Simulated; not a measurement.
# CH2Mg (triplet): one geometry, many settings

What do other methods and options give for CH2Mg (triplet) at this geometry, and how long do they take?

Computed with an electronic-structure code, Gaussian basis. Level: the settings change from run to run.

28 further runs of the same task are left out: 10 for a known fault of the program, 9 that didn't finish, 9 set aside as unsound or not needed.

### 1 What is computed

The geometry is a PBE0/def2-TZVP stationary point (not a proven minimum).

4 atoms, charge 0, spin multiplicity 3.

Atoms are counted from 1 here; the program's logs count them from 0.

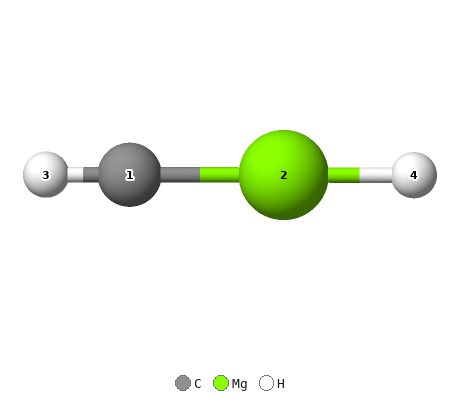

The structure; carbon grey, magnesium green, hydrogen white; atoms are numbered from 1 in the order of the file.

### 2 NEVPT2(2,7)/6-31G

Input file in.yaml:

```yaml
crystal:
  periodic: [false, false, false]
  atoms:
    - {symbol: C, position_ang: [0.000000, 0.000000, 1.155397]}
    - {symbol: Mg, position_ang: [0.000000, 0.000000, -0.851568]}
    - {symbol: H, position_ang: [0.000000, 0.000000, 2.244181]}
    - {symbol: H, position_ang: [0.000000, 0.000000, -2.548010]}
basis:
  gaussian: {orbitals: 6-31G}
magnetization: {spin_polarized: false, initial_magnetization: 2}
correlation: {method: sc_nevpt2, electrons: valence, active_space: {window: {electrons: 2, orbitals: 7}}}
scf: {lower_state_search: off}
```

The run is started by

```sh
$ dft run in.yaml --threads 1 --pin off --events-out ev --progress --plain --max-ram 2393MiB
```

The program printed:

```text
Functional definition: HF
  name "HF"
  cite "Fock, Z. Phys. 61, 126 (1930) doi:10.1007/BF01340294"
  parent pbe
  exchange = exact_x
  correlation = 0
these checks for a lower state are left out or cut short: stability, starts, cluster_reference, orbital_swaps, neighbouring_geometries, increment
323 factors; integrals over basis functions are off by at most 2.6e-4 eV
mean field evaluation 1: about -6489.2390 eV, gradient 1.1e1 eV
mean field evaluation 2: about -6489.2541 eV, gradient 1.1e1 eV
mean field evaluation 4: about -6489.8762 eV, gradient 1.0e0 eV
mean field evaluation 8: about -6489.8807 eV, gradient 1.0e-3 eV
mean field -6489.88068396 eV, -238.4987161364 hartree, gradient 9.4e-7 eV, S^2 2.000000; 0 other end points of the search recorded, 0 dependent functions left out
reference -6489.88068396 eV, -238.4987161364 hartree; 11, 9 occupied and 15, 17 virtual orbitals, 323 factors
state -6490.00861040 eV, -238.5034173464 hartree
state -6490.00861040 eV, -238.5034173464 hartree; corrected -6491.96048640 eV, -238.5751474664 hartree
WARN: 3 active orbitals are nearly empty or full. The corrections depend on them more than the energy does, and are more stable in an active space without them
Total energy: -6491.96048640 eV, -238.5751474664 hartree
Checks for a lower state left out: stability, starts, cluster_reference, orbital_swaps, neighbouring_geometries, increment
```

Run time: 1.8 s. Hardware: 1 thread of Intel Xeon at 2.50GHz, shared host.

From the report: 8 determinants; active occupations 1.00, 1.00, 0.00, 0.00, 0.00, 0.00, 0.00. The report marks this result as in doubt.

### 3 CCSD on ROHF/6-31G*

Changes to in.yaml since step 2:

```diff
@@ -8,5 +8,5 @@
 basis:
-  gaussian: {orbitals: 6-31G}
+  gaussian: {orbitals: "6-31G*"}
 magnetization: {spin_polarized: false, initial_magnetization: 2}
-correlation: {method: sc_nevpt2, electrons: valence, active_space: {window: {electrons: 2, orbitals: 7}}}
-scf: {lower_state_search: off}
+correlation: {method: ccsd, electrons: outside_noble_gas}
+output: {forces: true}
```

Launched as before.

The program printed (excerpt; [...] marks lines left out):

```text
Functional definition: HF
  name "HF"
  cite "Fock, Z. Phys. 61, 126 (1930) doi:10.1007/BF01340294"
  parent pbe
[...]
343 factors; integrals over basis functions are off by at most 6.8e-4 eV
[...]
mean field -6490.23149158 eV, -238.5116080786 hartree, gradient 3.2e-6 eV, S^2 2.000000; 0 other end points of the search recorded, 0 dependent functions left out
6 core orbitals not correlated: weight in the atoms' cores, before any rotation towards them, 1.000 or more for the frozen orbitals, at most 0.000 for the correlated occupied ones
reference -6490.23149158 eV, -238.5116080786 hartree; 5, 3 occupied and 27, 29 virtual orbitals, 343 factors
second order -3.02135462 eV of doubles, -0.10525296 eV of singles
cycle   1  -3.60282484 eV  change   -4.7e-1 eV  update   5.5e-2
[...]
cycle  13  -3.80286566 eV  change    1.1e-6 eV  update   1.1e-6
[...]
Total energy: -6494.03435723 eV, -238.6513608138 hartree
Atom 0 at     0.000000     0.000000     1.155397 Å, force     0.000000    -0.000000    -0.001368 eV/Å
Atom 1 at     0.000000     0.000000    -0.851568 Å, force    -0.000000     0.000000     0.159656 eV/Å
Atom 2 at     0.000000     0.000000     2.244181 Å, force    -0.000000    -0.000000     0.128368 eV/Å
Atom 3 at     0.000000     0.000000    -2.548010 Å, force    -0.000000    -0.000000    -0.286655 eV/Å
Dipole moment:    -0.000000    -0.000000     0.091653 e Å
```

Wall time 5.5 s (1 thread of Intel Xeon at 2.50GHz, shared host).

From the report: correlation -3.8029 eV; T1 0.024; largest double amplitude 0.05.

### 4 CCSDT on UHF/6-31G

Input file in.yaml:

```yaml
crystal:
  periodic: [false, false, false]
  atoms:
    - {symbol: C, position_ang: [0.000000, 0.000000, 1.155397]}
    - {symbol: Mg, position_ang: [0.000000, 0.000000, -0.851568]}
    - {symbol: H, position_ang: [0.000000, 0.000000, 2.244181]}
    - {symbol: H, position_ang: [0.000000, 0.000000, -2.548010]}
basis:
  gaussian: {orbitals: 6-31G, fitting: {mean_field: def2-universal-jkfit}}
magnetization: {spin_polarized: true, initial_magnetization: 2}
correlation: {method: ccsdt, electrons: outside_noble_gas, diis_vectors: 4}
scf: {lower_state_search: full}
```

The command is unchanged.

The program printed (excerpt; [...] marks lines left out):

```text
Functional definition: HF
  name "HF"
  cite "Fock, Z. Phys. 61, 126 (1930) doi:10.1007/BF01340294"
  parent pbe
[...]
223 factors; integrals over basis functions are off by at most 1.2e-1 eV
[...]
mean field -6490.04150666 eV, -238.5046262616 hartree, gradient 1.0e-6 eV, S^2 2.024586; 3 other end points of the search recorded, 0 dependent functions left out
6 core orbitals not correlated: weight in the atoms' cores, before any rotation towards them, 1.000 or more for the frozen orbitals, at most 0.000 for the correlated occupied ones
reference -6490.04150666 eV, -238.5046262616 hartree; 5, 3 occupied and 15, 17 virtual orbitals, 223 factors
second order -1.83455540 eV of doubles, -0.00000000 eV of singles
cycle   1  -2.19092744 eV  change   -3.6e-1 eV  update   5.8e-2
[...]
cycle  21  -2.45351155 eV  change   -3.1e-7 eV  update   6.1e-7
Total energy: -6492.49501821 eV, -238.5947911479 hartree
```

Wall time 4.9 s (1 thread of Intel Xeon at 2.50GHz, shared host).

From the report: ⟨S²⟩ of the determinant 2.025 (pure triplet: 2.00); correlation -2.4535 eV; T1 0.018; largest double amplitude 0.05.

### 5 BCCD on UHF/6-31G

Input file in.yaml:

```yaml
crystal:
  periodic: [false, false, false]
  atoms:
    - {symbol: C, position_ang: [0.000000, 0.000000, 1.155397]}
    - {symbol: Mg, position_ang: [0.000000, 0.000000, -0.851568]}
    - {symbol: H, position_ang: [0.000000, 0.000000, 2.244181]}
    - {symbol: H, position_ang: [0.000000, 0.000000, -2.548010]}
basis:
  gaussian: {orbitals: 6-31G}
magnetization: {spin_polarized: true, initial_magnetization: 2}
correlation: {method: bccd, electrons: outside_noble_gas}
scf: {omitted_lower_state_checks: [cluster_reference]}
```

Launched as before.

The program printed (excerpt; [...] marks lines left out):

```text
Functional definition: HF
  name "HF"
  cite "Fock, Z. Phys. 61, 126 (1930) doi:10.1007/BF01340294"
  parent pbe
[...]
323 factors; integrals over basis functions are off by at most 2.6e-4 eV
[...]
mean field -6490.04155215 eV, -238.5046279334 hartree, gradient 1.3e-6 eV, S^2 2.024580; 0 other end points of the search recorded, 0 dependent functions left out
6 core orbitals not correlated: weight in the atoms' cores, before any rotation towards them, 1.000 or more for the frozen orbitals, at most 0.000 for the correlated occupied ones
reference -6490.04155215 eV, -238.5046279334 hartree; 5, 3 occupied and 15, 17 virtual orbitals, 323 factors
second order -1.83606469 eV of doubles, -0.00000000 eV of singles
cycle   1  -2.20072725 eV  change   -3.6e-1 eV  update   5.6e-2
[...]
cycle  12  -2.40062054 eV  change   -2.8e-6 eV  update   5.9e-6
Total energy: -6492.44217269 eV, -238.5928491111 hartree
Checks for a lower state left out: cluster_reference
```

Wall time 1.9 s (1 thread of Intel Xeon at 2.50GHz, shared host).

From the report: ⟨S²⟩ of the determinant 2.025 (pure triplet: 2.00); correlation -2.4006 eV; largest double amplitude 0.05.

### 6 CASSCF(2,3)/def2-mTZVP

Input file in.yaml:

```yaml
crystal:
  periodic: [false, false, false]
  atoms:
    - {symbol: C, position_ang: [0.000000, 0.000000, 1.155397]}
    - {symbol: Mg, position_ang: [0.000000, 0.000000, -0.851568]}
    - {symbol: H, position_ang: [0.000000, 0.000000, 2.244181]}
    - {symbol: H, position_ang: [0.000000, 0.000000, -2.548010]}
basis:
  gaussian: {orbitals: def2-mTZVP}
magnetization: {spin_polarized: false, initial_magnetization: 2}
correlation: {active_space: {window: {electrons: 2, orbitals: 3}}}
```

Launched as before.

The program printed:

```text
Functional definition: HF
  name "HF"
  cite "Fock, Z. Phys. 61, 126 (1930) doi:10.1007/BF01340294"
  parent pbe
  exchange = exact_x
  correlation = 0
393 factors; integrals over basis functions are off by at most 1.3e-3 eV
mean field evaluation 1: about -6489.8761 eV, gradient 1.3e1 eV
mean field evaluation 2: about -6489.8815 eV, gradient 1.3e1 eV
mean field evaluation 4: about -6490.6746 eV, gradient 1.8e0 eV
mean field evaluation 8: about -6490.6866 eV, gradient 2.2e-4 eV
mean field -6490.68656531 eV, -238.5283317298 hartree, gradient 1.9e-6 eV, S^2 2.000000; 0 other end points of the search recorded, 0 dependent functions left out
reference -6490.68656531 eV, -238.5283317298 hartree; 11, 9 occupied and 28, 30 virtual orbitals, 393 factors
state -6490.68656531 eV, -238.5283317298 hartree
Total energy: -6490.68656531 eV, -238.5283317298 hartree
```

It took 3.2 s on 1 thread of Intel Xeon at 2.50GHz, shared host.

From the report: 9 determinants; active occupations 1.00, 1.00, 0.00. With so small a space the active step adds no correlation: the energy is the mean field's.

### 7 NEVPT4(SD)(4,3)/6-31G*

Changes to in.yaml since step 6:

```diff
@@ -8,4 +8,5 @@
 basis:
-  gaussian: {orbitals: def2-mTZVP}
+  gaussian: {orbitals: "6-31G*"}
 magnetization: {spin_polarized: false, initial_magnetization: 2}
-correlation: {active_space: {window: {electrons: 2, orbitals: 3}}}
+hamiltonian: {pseudopotentials: {relativity: scalar}}
+correlation: {method: fic_nevpt4_sd, electrons: outside_noble_gas, active_space: {window: {electrons: 4, orbitals: 3}}}
```

Same command.

The program printed:

```text
Functional definition: HF
  name "HF"
  cite "Fock, Z. Phys. 61, 126 (1930) doi:10.1007/BF01340294"
  parent pbe
  exchange = exact_x
  correlation = 0
343 factors; integrals over basis functions are off by at most 6.8e-4 eV
mean field evaluation 1: about -6497.5337 eV, gradient 1.1e1 eV
mean field evaluation 2: about -6497.5658 eV, gradient 1.1e1 eV
mean field evaluation 4: about -6498.2467 eV, gradient 1.1e0 eV
mean field evaluation 8: about -6498.2518 eV, gradient 1.1e-3 eV
mean field -6498.25184331 eV, -238.8063505682 hartree, gradient 3.2e-6 eV, S^2 2.000000; 0 other end points of the search recorded, 0 dependent functions left out
reference -6498.25184331 eV, -238.8063505682 hartree; 11, 9 occupied and 27, 29 virtual orbitals, 343 factors
state -6498.25184331 eV, -238.8063505682 hartree
state -6498.25184331 eV, -238.8063505682 hartree; corrected -6502.02809219 eV, -238.9451251551 hartree
WARN: 1 active orbitals are nearly empty or full. The corrections depend on them more than the energy does, and are more stable in an active space without them
Total energy: -6502.02809219 eV, -238.9451251551 hartree
Relativity: scalar
```

It took 3.2 s on 1 thread of Intel Xeon at 2.50GHz, shared host.

From the report: 2 determinants; active occupations 2.00, 1.00, 1.00. The report marks this result as in doubt.

### 8 BCCD/6-31G

Input file in.yaml:

```yaml
crystal:
  periodic: [false, false, false]
  atoms:
    - {symbol: C, position_ang: [0.000000, 0.000000, 1.155397]}
    - {symbol: Mg, position_ang: [0.000000, 0.000000, -0.851568]}
    - {symbol: H, position_ang: [0.000000, 0.000000, 2.244181]}
    - {symbol: H, position_ang: [0.000000, 0.000000, -2.548010]}
basis:
  gaussian: {orbitals: 6-31G}
magnetization: {spin_polarized: false, initial_magnetization: 2}
hamiltonian: {xc: {name: B3LYP}}
correlation: {method: bccd, electrons: outside_noble_gas, diis_vectors: 12}
scf: {lower_state_search: full}
```

Same command.

The program printed (excerpt; [...] marks lines left out):

```text
Functional definition: B3LYP
  name "B3LYP"
  cite "Stephens, Devlin, Chabalowski & Frisch, J. Phys. Chem. 98, 11623 (1994) doi:10.1021/j100096a001"
  cite "Becke, Phys. Rev. A 38, 3098 (1988) doi:10.1103/PhysRevA.38.3098"
  cite "Lee, Yang & Parr, Phys. Rev. B 37, 785 (1988) doi:10.1103/PhysRevB.37.785"
  cite "Vosko, Wilk & Nusair, Can. J. Phys. 58, 1200 (1980) doi:10.1139/p80-159"
[...]
323 factors; integrals over basis functions are off by at most 2.6e-4 eV
[...]
mean field -6509.74854274 eV, -239.2288464796 hartree, gradient 8.8e-6 eV, S^2 2.000000; 4 other end points of the search recorded, 0 dependent functions left out
6 core orbitals not correlated: weight in the atoms' cores, before any rotation towards them, 1.000 or more for the frozen orbitals, at most 0.000 for the correlated occupied ones
reference -6489.66394076 eV, -238.4907509707 hartree; 5, 3 occupied and 15, 17 virtual orbitals, 323 factors
second order -2.00327059 eV of doubles, -0.19257881 eV of singles
cycle   1  -2.54967779 eV  change   -3.5e-1 eV  update   5.3e-2
[...]
cycle  11  -2.72562408 eV  change   -2.0e-6 eV  update   8.8e-6
Total energy: -6492.38956484 eV, -238.5909158080 hartree
```

Run time: 13 s. Hardware: 1 thread of Intel Xeon at 2.50GHz, shared host.

From the report: correlation -2.7256 eV; largest double amplitude 0.05.

### 9 CCSDT(Q)/B on ROHF/6-31G

Changes to in.yaml since step 8:

```diff
@@ -10,4 +10,3 @@
 magnetization: {spin_polarized: false, initial_magnetization: 2}
-hamiltonian: {xc: {name: B3LYP}}
-correlation: {method: bccd, electrons: outside_noble_gas, diis_vectors: 12}
-scf: {lower_state_search: full}
+correlation: {method: ccsdt_q_b, electrons: outside_noble_gas}
+output: {forces: true}
```

Launched as before.

The program printed (excerpt; [...] marks lines left out):

```text
Functional definition: HF
  name "HF"
  cite "Fock, Z. Phys. 61, 126 (1930) doi:10.1007/BF01340294"
  parent pbe
[...]
548 factors; integrals over basis functions are off by at most 2.1e-7 eV
[...]
mean field -6489.88086424 eV, -238.4987227617 hartree, gradient 9.4e-7 eV, S^2 2.000000; 0 other end points of the search recorded, 0 dependent functions left out
6 core orbitals not correlated: weight in the atoms' cores, before any rotation towards them, 1.000 or more for the frozen orbitals, at most 0.000 for the correlated occupied ones
reference -6489.88086424 eV, -238.4987227617 hartree; 5, 3 occupied and 15, 17 virtual orbitals, 548 factors
second order -1.86896683 eV of doubles, -0.08122277 eV of singles
cycle   1  -2.34181796 eV  change   -3.9e-1 eV  update   6.1e-2
[...]
cycle  17  -2.61316487 eV  change    9.3e-7 eV  update   5.8e-7
perturbative correction -0.00308403 eV, -0.0001133361 hartree
[...]
Total energy: -6492.49711315 eV, -238.5948681355 hartree
Atom 0 at     0.000000     0.000000     1.155397 Å, force    -0.000000    -0.000000     0.112141 eV/Å
Atom 1 at     0.000000     0.000000    -0.851568 Å, force     0.000000     0.000000    -0.059998 eV/Å
Atom 2 at     0.000000     0.000000     2.244181 Å, force    -0.000000     0.000000     0.381425 eV/Å
Atom 3 at     0.000000     0.000000    -2.548010 Å, force     0.000000    -0.000000    -0.433567 eV/Å
Dipole moment:    -0.000000    -0.000000     0.098443 e Å
```

Wall time 37 s (1 thread of Intel Xeon at 2.50GHz, shared host).

From the report: correlation -2.6162 eV; T1 0.027; largest double amplitude 0.05.

### 10 The runs in one table

Where basis and cores are those of an earlier FCI/6-31G run (-6492.4976 eV), and the state is the same kind, the miss against it is given. † marks a result that the program doubts.

| level | correlated | functions | energy (eV) | from FCI (meV) | time |
| --- | --- | --- | --- | --- | --- |
| NEVPT2(2,7)/6-31G † | valence | 26 | -6491.9605 |  | 1.8 s |
| CCSD on ROHF/6-31G* | outside noble gas | 38 | -6494.0344 |  | 5.5 s |
| CCSDT on UHF/6-31G | outside noble gas | 26 | -6492.4950 | 2.6 | 4.9 s |
| BCCD on UHF/6-31G | outside noble gas | 26 | -6492.4422 | 55.4 | 1.9 s |
| CASSCF(2,3)/def2-mTZVP |  | 39 | -6490.6866 |  | 3.2 s |
| NEVPT4(SD)(4,3)/6-31G* (relativity set) † | outside noble gas | 38 | -6502.0281 |  | 3.2 s |
| BCCD/6-31G (on B3LYP orbitals) | outside noble gas | 26 | -6492.3896 | 108.0 | 13 s |
| CCSDT(Q)/B on ROHF/6-31G | outside noble gas | 26 | -6492.4971 | 0.5 | 37 s |

### 11 Summary of results

```
quantity                           value
    runs                               8
quickest      NEVPT2(2,7)/6-31G †, 1.8 s
 slowest  CCSDT(Q)/B on ROHF/6-31G, 37 s
```

**Reading.** Total energies in different bases, with other cores or another treatment of relativity can't be set against each other. CCSDT(Q)/B on ROHF/6-31G took 21 times as long as NEVPT2(2,7)/6-31G †; the jobs differ in more than the method. Among the correlated runs with a miss given, it spans +0 to +108 meV. Cores frozen from Kohn-Sham orbitals shift the total energy.
